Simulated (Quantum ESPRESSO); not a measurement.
# TiSeS monolayer: projected density of states

TiSeS monolayer, a = 3.364 Å in the plane. A PBEsol calculation by Quantum ESPRESSO (a plane-wave cutoff of 544 eV and 12 × 12 × 1 k-points). The curves are smoothed (Gaussian, σ = 0.15 eV). Zero is the Fermi level.

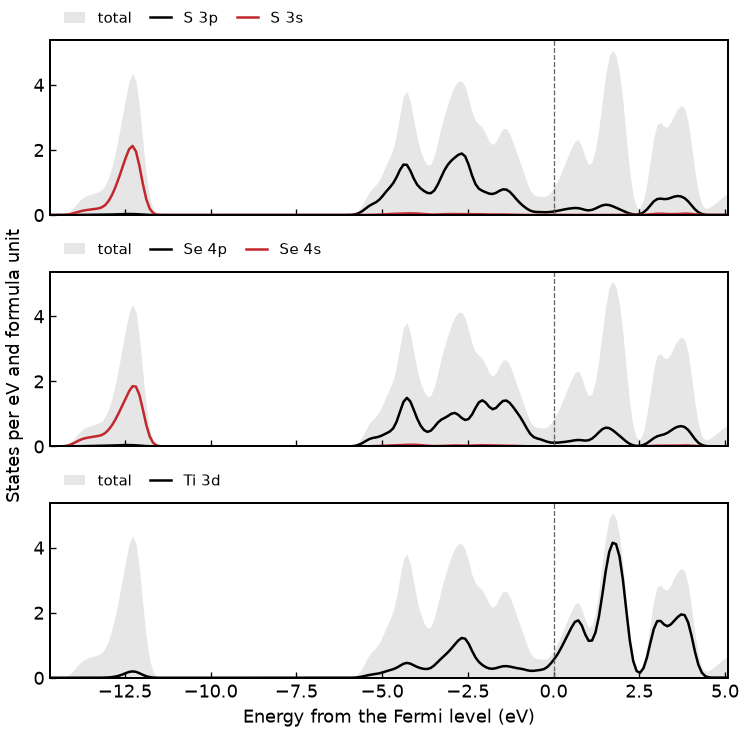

At the Fermi level lie 0.89 states per eV and formula unit, mostly Ti 3d (67 %) with S 3p (13 %) and Se 4p (13 %). From the Fermi level filled states run without a break down to −5.7 eV; the lowest 1 eV of this range is a mix of S 3p (45 %), Se 4p (28 %) and Ti 3d (13 %).

Counted by oxidation states this would be a semiconductor: PBEsol makes gaps too small and may have closed this one.

Wall times in the study that this comes from, which may hold more runs than are used here (PBEsol, TiSeS, 3 atoms, k-mesh 12×12×1, cutoff 544.2 eV), all on 4 MPI ranks of Intel Xeon Platinum 8488C (Sapphire Rapids), shared host:

| program | run | wall time |
| --- | --- | --- |
| Quantum ESPRESSO's pw.x | SCF | 46 s |
| Quantum ESPRESSO's projwfc.x | projections | 1.9 s |

Each time is that of one step. Some steps read the files of earlier runs, which need not all be listed here.

[This study's Quantum ESPRESSO runs used version 7.5.]
